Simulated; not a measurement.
**The cluster C2H3+: single points with varied inputs**

How do the results and run time of the cluster C2H3+ respond when the settings are drawn wide?

Method: the settings change from run to run; program: unnamed code, Gaussian basis.

## Step 1: The molecule

An earlier PBE0-D4 in a triple-zeta def2 set relaxation fixed the geometry.

5 atoms, charge 1, spin multiplicity 1.

Atoms are counted from 1 here; the program's logs count them from 0.

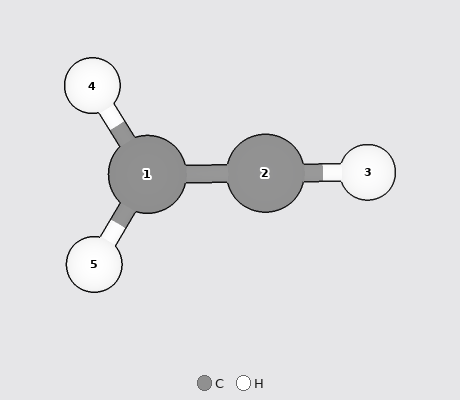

The structure; carbon grey, hydrogen white; atoms are numbered from 1 in the order of the file.

## Step 2: wB97/aug-cc-pVDZ

Options: relativity set to scalar.

Contents of in.yaml:

```yaml
crystal:
  periodic: [false, false, false]
  atoms:
    - {symbol: C, position_ang: [-0.071287, -0.357856, -0.323427]}
    - {symbol: C, position_ang: [0.113439, 0.559476, 0.506382]}
    - {symbol: H, position_ang: [0.272210, 1.354382, 1.225301]}
    - {symbol: H, position_ang: [0.353937, -1.363502, -0.173002]}
    - {symbol: H, position_ang: [-0.668300, -0.192490, -1.235255]}
basis:
  gaussian: {orbitals: aug-cc-pVDZ}
total_charge: 1
hamiltonian: {xc: {name: wB97}, pseudopotentials: {relativity: scalar}}
scf: {omitted_lower_state_checks: [starts]}
output: {forces: true}
```

Command:

```sh
dft run in.yaml --threads 4 --pin off --events-out ev --progress --plain --max-ram 3916MiB
```

The program printed, cut to the lines that bear on the results:

```text
Functional definition: wB97
  name "wB97"
  cite "Chai & Head-Gordon, J. Chem. Phys. 128, 084106 (2008) doi:10.1063/1.2834918"
  cite "Becke, J. Chem. Phys. 107, 8554 (1997) doi:10.1063/1.475007"
[...]
  # The coefficients of nought are those of the uniform gas.
[...]
      + integral(e_c_pw_opposite_spin*poly(b97_u_opposite, 1, cos1, cos2, cos3, cos4))
[...]
654 factors; their error is unknown
409 factors; integrals over basis functions are off by at most 7.1e-6 eV
[...]
mean field -2111.51428236 eV, -77.5967186409 hartree, gradient 3.3e-5 eV, S^2 0.000000; 0 other end points of the search recorded, 0 dependent functions left out
[...]
reference -2111.51427515 eV, -77.5967183759 hartree; 7, 7 occupied and 66, 66 virtual orbitals, 654 factors
Total energy: -2111.51427515 eV, -77.5967183759 hartree
Relativity: scalar
Atom 0 at    -0.071287    -0.357856    -0.323427 Å, force    -0.170746    -0.827101    -0.747084 eV/Å
Atom 1 at     0.113439     0.559476     0.506382 Å, force     0.116174     0.580346     0.525832 eV/Å
Atom 2 at     0.272210     1.354382     1.225301 Å, force     0.053221     0.259189     0.233550 eV/Å
Atom 3 at     0.353937    -1.363502    -0.173002 Å, force     0.075435    -0.092037     0.071448 eV/Å
Atom 4 at    -0.668300    -0.192490    -1.235255 Å, force    -0.074083     0.079604    -0.083745 eV/Å
Dipole moment:     0.018356     0.094271     0.085184 e Å
Checks for a lower state left out: starts
```

Run time: 0.8 s. Hardware: 4 threads of Arm Neoverse V2, shared host.

Largest force 1.128 eV/Å.

## Step 3: CCSDT/6-31G

This run has 2 DIIS vectors.

in.yaml, as its differences from that of step 2:

```diff
@@ -9,6 +9,6 @@
 basis:
-  gaussian: {orbitals: aug-cc-pVDZ}
+  gaussian: {orbitals: 6-31G}
 total_charge: 1
-hamiltonian: {xc: {name: wB97}, pseudopotentials: {relativity: scalar}}
+hamiltonian: {xc: {name: HF}}
+correlation: {method: ccsdt, diis_vectors: 2}
 scf: {omitted_lower_state_checks: [starts]}
-output: {forces: true}
```

Same command.

The program printed, cut to the lines that bear on the results:

```text
Functional definition: HF
  name "HF"
  cite "Fock, Z. Phys. 61, 126 (1930) doi:10.1007/BF01340294"
  parent pbe
[...]
551 factors; integrals over basis functions are off by at most 8.2e-8 eV
[...]
mean field -2096.89821350 eV, -77.0595880173 hartree, gradient 3.0e-6 eV, S^2 0.000000; 0 other end points of the search recorded, 0 dependent functions left out
2 core orbitals not correlated: weight in the atoms' cores, before any rotation towards them, 1.000 or more for the frozen orbitals, at most 0.000 for the correlated occupied ones
reference -2096.89821350 eV, -77.0595880173 hartree; 5, 5 occupied and 17, 17 virtual orbitals, 551 factors
second order -4.20976563 eV of doubles, -0.00000000 eV of singles
cycle   1  -4.58152534 eV  change   -3.7e-1 eV  update   8.6e-2
[...]
cycle  19  -5.09225334 eV  change   -8.3e-7 eV  update   4.8e-7
Total energy: -2101.99046684 eV, -77.2467248760 hartree
Checks for a lower state left out: starts
```

Wall time 0.35 s (4 threads of Arm Neoverse V2, shared host).

T1 0.026.

## Step 4: PBEsol/def2-SVPD

Set apart from the defaults: atoms shaken by 0.15 Å, D4 dispersion.

Contents of in.yaml:

```yaml
crystal:
  periodic: [false, false, false]
  atoms:
    - {symbol: C, position_ang: [-0.152207, -0.579349, -0.482852]}
    - {symbol: C, position_ang: [0.103219, 0.135245, 0.349698]}
    - {symbol: H, position_ang: [0.325459, 1.190767, 0.973535]}
    - {symbol: H, position_ang: [0.269157, -1.388728, 0.001150]}
    - {symbol: H, position_ang: [-0.722183, -0.380424, -1.243014]}
basis:
  gaussian: {orbitals: def2-SVPD}
total_charge: 1
hamiltonian: {xc: {name: PBEsol}, dispersion: d4}
```

Same command.

The program printed:

```text
Functional definition: PBEsol
  name "PBEsol"
  cite "Perdew et al., Phys. Rev. Lett. 100, 136406 (2008) doi:10.1103/PhysRevLett.100.136406"
  cite "Perdew, Burke & Ernzerhof, Phys. Rev. Lett. 77, 3865 (1996) doi:10.1103/PhysRevLett.77.3865"
  parent pbesol
  exchange = pbesol_x
  correlation = pbesol_c
530 factors; their error is unknown
mean field evaluation 1: about -2083.9840 eV, gradient 6.7e1 eV
mean field evaluation 2: about -2076.7733 eV, gradient 8.1e1 eV
mean field evaluation 4: about -2094.4292 eV, gradient 1.3e1 eV
mean field evaluation 8: about -2094.8194 eV, gradient 5.1e-2 eV
mean field -2094.79478369 eV, -76.9822883978 hartree, gradient 8.7e-5 eV, S^2 0.000000; 0 other end points of the search recorded, 0 dependent functions left out
reference -2094.79480871 eV, -76.9822893172 hartree; 7, 7 occupied and 57, 57 virtual orbitals, 530 factors
Total energy: -2094.80279823 eV, -76.9825829267 hartree
```

Wall time 0.2 s (4 threads of Arm Neoverse V2, shared host).

## Step 5: PBE0-DH/6-31G*

Set apart from the defaults: multiplicity 3, a grid of angular degree 23.

Contents of in.yaml:

```yaml
crystal:
  periodic: [false, false, false]
  atoms:
    - {symbol: C, position_ang: [-0.071287, -0.357856, -0.323427]}
    - {symbol: C, position_ang: [0.113439, 0.559476, 0.506382]}
    - {symbol: H, position_ang: [0.272210, 1.354382, 1.225301]}
    - {symbol: H, position_ang: [0.353937, -1.363502, -0.173002]}
    - {symbol: H, position_ang: [-0.668300, -0.192490, -1.235255]}
basis:
  gaussian: {orbitals: "6-31G*", final_grid: {core_spheres: 8, valence_spheres: 7, degree: 23}}
total_charge: 1
magnetization: {spin_polarized: true, initial_magnetization: 2}
hamiltonian: {xc: {name: PBE0-DH}}
output: {forces: true}
```

The command is unchanged.

The program printed, cut to the lines that bear on the results:

```text
Functional definition: PBE0-DH
  name "PBE0-DH"
  cite "Brémond & Adamo, J. Chem. Phys. 135, 024106 (2011) doi:10.1063/1.3604569"
  cite "Perdew, Burke & Ernzerhof, Phys. Rev. Lett. 77, 3865 (1996) doi:10.1103/PhysRevLett.77.3865"
[...]
383 factors; integrals over basis functions are off by at most 5.4e-4 eV
[...]
mean field -2104.96245359 eV, -77.3559433746 hartree, gradient 2.4e-6 eV, S^2 2.009358; 0 other end points of the search recorded, 0 dependent functions left out
2 core orbitals not correlated: weight in the atoms' cores, before any rotation towards them, 1.000 or more for the frozen orbitals, at most 0.000 for the correlated occupied ones
reference -2104.96246174 eV, -77.3559436743 hartree; 6, 4 occupied and 28, 30 virtual orbitals, 383 factors
second order -6.08730932 eV of doubles, -0.00000000 eV of singles
[...]
Total energy: -2105.72337541 eV, -77.3839067358 hartree
Atom 0 at    -0.071287    -0.357856    -0.323427 Å, force    -1.346082    -6.602518    -5.988606 eV/Å
Atom 1 at     0.113439     0.559476     0.506382 Å, force     1.420539     7.023473     6.365671 eV/Å
Atom 2 at     0.272210     1.354382     1.225301 Å, force    -0.042933    -0.220121    -0.200616 eV/Å
Atom 3 at     0.353937    -1.363502    -0.173002 Å, force    -0.157161     0.065261    -0.233071 eV/Å
Atom 4 at    -0.668300    -0.192490    -1.235255 Å, force     0.125637    -0.266094     0.056621 eV/Å
Dipole moment:     0.004110     0.022378     0.020008 e Å
```

Run time: 0.3 s. Hardware: 4 threads of Arm Neoverse V2, shared host.

Largest force 9.585 eV/Å, ⟨S²⟩ 2.009.

## Step 6: All runs side by side

| level | charge | multiplicity | geometry | functions | energy (eV) | time |
| --- | --- | --- | --- | --- | --- | --- |
| wB97/aug-cc-pVDZ | 1 | 1 | relaxed | 73 | -2111.514 | 0.8 s |
| CCSDT/6-31G | 1 | 1 | relaxed | 24 | -2101.990 | 0.35 s |
| PBEsol/def2-SVPD | 1 | 1 | shaken | 64 | -2094.803 | 0.2 s |
| PBE0-DH/6-31G* | 1 | 3 | relaxed | 36 | -2105.723 | 0.3 s |

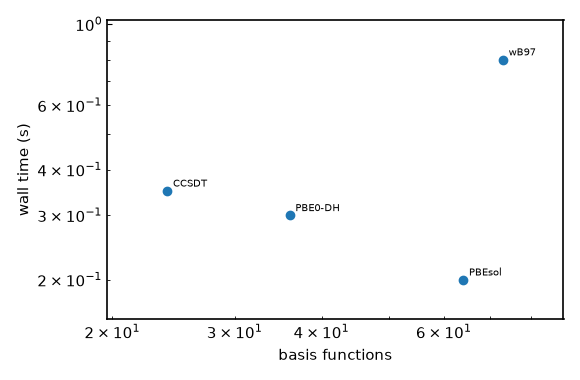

Wall time against the number of basis functions (shared host).

## Step 7: Outcome

```
                                         quantity                    value
                                             runs                        4
                                         quickest  PBEsol/def2-SVPD, 0.2 s
                                          slowest  wB97/aug-cc-pVDZ, 0.8 s
spread of total energies, same state and geometry                   9.5 eV
```

In words: wB97/aug-cc-pVDZ took 4 times as long as PBEsol/def2-SVPD. The jobs differ in tasks and options as well as level. Total energies at one charge and spin differ by 10 eV between levels, so only differences within one level mean anything. At the PBE0-D4/def2-TZVP geometry and in the same state, runs without warnings or point charges leave forces up to 1.13 eV/Å (wB97/aug-cc-pVDZ).
